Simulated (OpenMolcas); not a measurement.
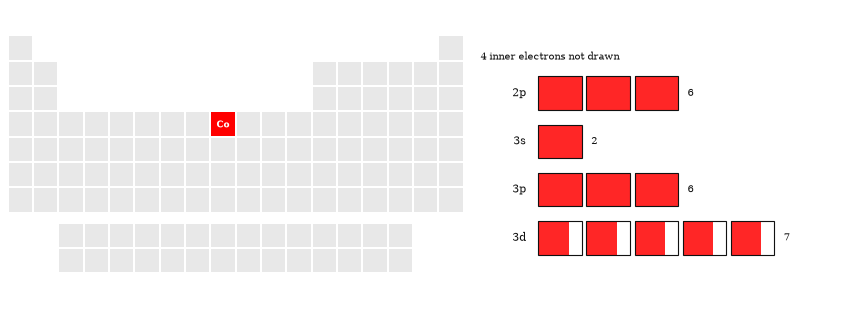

Fig. 1: Left, the place of cobalt in the periodic table; right, the outer shells of the leading configuration of the lowest level: a box for each of the 2l + 1 orbitals, shaded by the share of the shell that is filled, with the electron count at the right.

**Multiconfigurational calculation for Co²⁺ (part 1 of 2)**

- system: Co²⁺, among 4 point charges of −1.5 e at 1.73 Å, tetrahedron (Td), whose field is part of the energies.
- method: state-averaged CASSCF, active space 7 electrons in the shell 3d, basis ANO-RCC-VDZP, DKH2 scalar Hamiltonian, spin-orbit coupling by RASSI with atomic mean-field integrals (OpenMolcas)

**Input file**
```
&GATEWAY
Coord
1

Co 0.0 0.0 0.0
Basis=ANO-RCC-VDZP
Group=NoSym
NoMove
AngMom=0.0 0.0 0.0
AMFI
XField
4 Angstrom 0
0.998816 0.998816 0.998816 -1.500000
0.998816 -0.998816 -0.998816 -1.500000
-0.998816 0.998816 -0.998816 -1.500000
-0.998816 -0.998816 0.998816 -1.500000
&SEWARD
&RASSCF
FileOrb=start.orb
Symmetry=1
Spin=4
nActEl=7 0 0
Inactive=9
Ras2=5
CIRoot=10 10 1
SDav=10
CIMx=300
Iter=120 100
PrWF=0.3
OrbListing=Nothing
MaxOrb=0
>>> COPY $Project.JobIph JOB001
&RASSCF
FileOrb=start.orb
Symmetry=1
Spin=2
nActEl=7 0 0
Inactive=9
Ras2=5
CIRoot=40 40 1
SDav=40
CIMx=300
Iter=120 100
PrWF=0.3
OrbListing=Nothing
MaxOrb=0
>>> COPY $Project.JobIph JOB002
&RASSI
NrOfJobIphs=2 10 40
1 2 3 4 5 6 7 8 9 10
1 2 3 4 5 6 7 8 9 10 11 12 13 14 15 16 17 18 19 20 21 22 23 24 25 26 27
28 29 30 31 32 33 34 35 36 37 38 39 40
IphNames
JOB001
JOB002
EJob
SpinOrbit
DIPRint=1.0
SOCoupling=1000.0
Subsets=2
Property=9
'ANGMOM' 1 'ANGMOM' 2 'ANGMOM' 3 'MLTPL  1' 1 'MLTPL  1' 2 'MLTPL  1' 3
'AMFI' 1 'AMFI' 2 'AMFI' 3
SOProperty=3
'ANGMOM' 1 'ANGMOM' 2 'ANGMOM' 3
```

The file start.orb holds starting orbitals from an earlier step. A driver script formed the levels outside the program, from RASSI's spin-orbit matrix and the active-space energies, averaged over the components of each term or state.

Command:
```bash
OMP_NUM_THREADS=1 MOLCAS_MEM=1689 MOLCAS_PROJECT=a pymolcas a.inp > a.log  # once for each step of the input, in one work folder
```

**Output (extracts)**
```
--- SEWARD ---
Basis set label: CO.ANO-RCC...5S4P2D1F.

      Electronic valence basis set:
      ------------------
      Associated Effective Charge  27.000000 au
      Associated Actual Charge     27.000000 au
      Nuclear Model: Point charge

      Shell  nPrim  nBasis  Cartesian Spherical Contaminant
         s      21       5        X
         p      15       4        X
         d      10       2                 X
         f       6       1                 X
                  Relativistic Douglas-Kroll-Hess integrals:
                    - DKH order of Hamiltonian: 2
                    - DKH order of Properties : 0
                  Atomic mean-field integrals
--- RASSCF ---
Wave function specifications:
      -----------------------------

      Number of closed shell electrons          18
      Number of electrons in active shells       7
      Max number of holes in RAS1 space          0
      Max nr of electrons in RAS3 space          0
      Number of inactive orbitals                9
      Number of active orbitals                  5
      Number of secondary orbitals              20
      Spin quantum number                      1.5
      State symmetry                             1
Orbital specifications:
      -----------------------

      Symmetry species                           1
                                                 a
      Frozen orbitals                            0
      Inactive orbitals                          9
      Active orbitals                            5
      RAS1 orbitals                              0
      RAS2 orbitals                              5
      RAS3 orbitals                              0
      Secondary orbitals                        20
      Deleted orbitals                           0
      Number of basis functions                 34
      Number of CSFs                            10
      Number of root(s) required                10
      Iter CI   SX   CI       RASSCF       Energy    max ROT     max BLB   max BLB  Level Ln srch  Step   QN
          iter iter root      energy       change     param      element    value   shift minimum  type update
 Nr of preliminary CI iterations:   1
      Total energies have been shifted. Add                -1000.00 au
        1   1    7    0  -394.61101070    0.00E+00  -7.15E-02   11  24 1  2.20E-01*  0.38   0.00    SX    NO
        2   1    7    0  -394.65726681   -4.63E-02* -3.49E-02    9  22 1  1.75E-01*  0.59   0.00    SX    NO
        3   1    7    0  -394.67284131   -1.56E-02* -1.98E-02    7  20 1 -8.20E-02*  0.46   0.00    SX    NO
        4   1    7    0  -394.67699811   -4.16E-03*  1.14E-02    9  22 1  4.95E-02*  0.53   0.00    SX    NO
        5   1    7    0  -394.67851910   -1.52E-03*  4.28E-03    9  22 1 -3.04E-02*  0.48   0.67    QN   YES
        6   1    6    0  -394.67920122   -6.82E-04* -3.25E-03   10  19 1  4.04E-03*  0.50   1.13    QN   YES
        7   1    5    0  -394.67926463   -6.34E-05* -2.15E-03   13  18 1  1.91E-03*  0.50   1.67    LS   YES
        8   1    6    0  -394.67927664   -1.20E-05*  5.97E-04    7  20 1  2.38E-03*  0.50   1.01    QN   YES
        9   1    5    0  -394.67928150   -4.86E-06*  1.07E-04    8  21 1  3.68E-04*  0.50   1.19    QN   YES
       10   1    4    0  -394.67928167   -1.73E-07*  2.75E-05   12  25 1  7.54E-05   0.50   1.08    QN   YES
       11   1    4    0  -394.67928168   -8.10E-09   1.51E-05   14  27 1  3.27E-05   0.50   1.46    QN   YES
      Convergence after 11 iterations
       12   1    4    0  -394.67928168   -1.20E-09   1.51E-05    9  22 1 -1.79E-06   0.50   1.46    QN   YES
      Natural orbitals and occupation numbers for root  1
      sym 1:   2.000000   1.000000   2.000000   1.000000   1.000000
      Natural orbitals and occupation numbers for root  2
      sym 1:   1.223860   1.776140   1.776140   1.000000   1.223860
      Natural orbitals and occupation numbers for root  3
      sym 1:   1.612895   1.000000   1.612895   1.387105   1.387105
::    RASSCF root number  1 Total energy:  -1394.71635087
::    RASSCF root number  2 Total energy:  -1394.70619668
::    RASSCF root number  3 Total energy:  -1394.70619668
::    RASSCF root number  4 Total energy:  -1394.70619668
::    RASSCF root number  5 Total energy:  -1394.69835061
::    RASSCF root number  6 Total energy:  -1394.69835061
::    RASSCF root number  7 Total energy:  -1394.69835061
::    RASSCF root number  8 Total energy:  -1394.62094137
::    RASSCF root number  9 Total energy:  -1394.62094137
::    RASSCF root number 10 Total energy:  -1394.62094137
--- RASSCF ---
Wave function specifications:
      -----------------------------

      Number of closed shell electrons          18
      Number of electrons in active shells       7
      Max number of holes in RAS1 space          0
      Max nr of electrons in RAS3 space          0
      Number of inactive orbitals                9
      Number of active orbitals                  5
      Number of secondary orbitals              20
      Spin quantum number                      0.5
      State symmetry                             1
Orbital specifications:
      -----------------------

      Symmetry species                           1
                                                 a
      Frozen orbitals                            0
      Inactive orbitals                          9
      Active orbitals                            5
      RAS1 orbitals                              0
      RAS2 orbitals                              5
      RAS3 orbitals                              0
      Secondary orbitals                        20
      Deleted orbitals                           0
      Number of basis functions                 34
      Number of CSFs                            40
      Number of root(s) required                40
      Iter CI   SX   CI       RASSCF       Energy    max ROT     max BLB   max BLB  Level Ln srch  Step   QN
          iter iter root      energy       change     param      element    value   shift minimum  type update
 Nr of preliminary CI iterations:   1
      Total energies have been shifted. Add                -1000.00 au
        1   1    6    0  -394.55911782    0.00E+00   5.42E-03   13  26 1 -1.57E-02*  0.50   0.00    SX    NO
        2   1    6    0  -394.55941959   -3.02E-04*  2.04E-03    7  20 1 -1.46E-02*  0.48   0.00    SX    NO
        3   1    6    0  -394.55948101   -6.14E-05* -1.58E-03    7  20 1  5.16E-03*  0.49   0.00    SX    NO
        4   1    6    0  -394.55950075   -1.97E-05* -9.03E-04    7  20 1 -4.22E-03*  0.49   0.00    SX    NO
        5   1    6    0  -394.55950782   -7.07E-06* -3.48E-04    7  20 1  2.29E-03*  0.49   0.63    QN   YES
        6   1    5    0  -394.55951194   -4.13E-06*  1.11E-04   13  18 1  1.57E-04*  0.49   1.03    QN   YES
        7   1    5    0  -394.55951202   -8.40E-08*  1.20E-04   13  18 1  8.37E-05   0.49   2.08    LS   YES
        8   1    5    0  -394.55951206   -3.11E-08*  1.53E-05   12  25 1  6.12E-05   0.49   1.00    QN   YES
        9   1    4    0  -394.55951206   -4.42E-09  -2.89E-06   12  25 1  8.11E-06   0.49   1.11    QN   YES
      Convergence after  9 iterations
       10   1    4    0  -394.55951206   -9.98E-11  -2.89E-06    7  20 1  2.39E-06   0.49   1.11    QN   YES
      Natural orbitals and occupation numbers for root  1
      sym 1:   1.758809   1.212101   1.787661   1.083074   1.158355
      Natural orbitals and occupation numbers for root  2
      sym 1:   1.787661   1.090252   1.758809   1.219279   1.143999
      Natural orbitals and occupation numbers for root  3
      sym 1:   1.189649   1.589354   1.767923   1.250289   1.202785
::    RASSCF root number  1 Total energy:  -1394.62451770
::    RASSCF root number  2 Total energy:  -1394.62451770
::    RASSCF root number  3 Total energy:  -1394.62389186
::    RASSCF root number  4 Total energy:  -1394.62389186
::    RASSCF root number  5 Total energy:  -1394.62389186
::    RASSCF root number  6 Total energy:  -1394.62295188
::    RASSCF root number  7 Total energy:  -1394.61948007
::    RASSCF root number  8 Total energy:  -1394.61948007
::    RASSCF root number  9 Total energy:  -1394.61948007
::    RASSCF root number 10 Total energy:  -1394.59839225
::    RASSCF root number 11 Total energy:  -1394.59839225
::    RASSCF root number 12 Total energy:  -1394.59839225
::    RASSCF root number 13 Total energy:  -1394.59612554
::    RASSCF root number 14 Total energy:  -1394.59612554
::    RASSCF root number 15 Total energy:  -1394.59612554
::    RASSCF root number 16 Total energy:  -1394.59173593
::    RASSCF root number 17 Total energy:  -1394.59173593
::    RASSCF root number 18 Total energy:  -1394.59023112
::    RASSCF root number 19 Total energy:  -1394.59023112
::    RASSCF root number 20 Total energy:  -1394.59023112
::    RASSCF root number 21 Total energy:  -1394.58882349
::    RASSCF root number 22 Total energy:  -1394.58882349
::    RASSCF root number 23 Total energy:  -1394.58882349
::    RASSCF root number 24 Total energy:  -1394.58182215
::    RASSCF root number 25 Total energy:  -1394.58182215
::    RASSCF root number 26 Total energy:  -1394.58182215
::    RASSCF root number 27 Total energy:  -1394.57810808
::    RASSCF root number 28 Total energy:  -1394.57810808
::    RASSCF root number 29 Total energy:  -1394.51302282
::    RASSCF root number 30 Total energy:  -1394.51089216
```

(Continued in part 2.) Outcome of the run: converged.

Time and hardware: the OpenMolcas run behind this took 9.2 s of wall time on one thread of Arm Neoverse V2. The host was shared, so the time is rough.
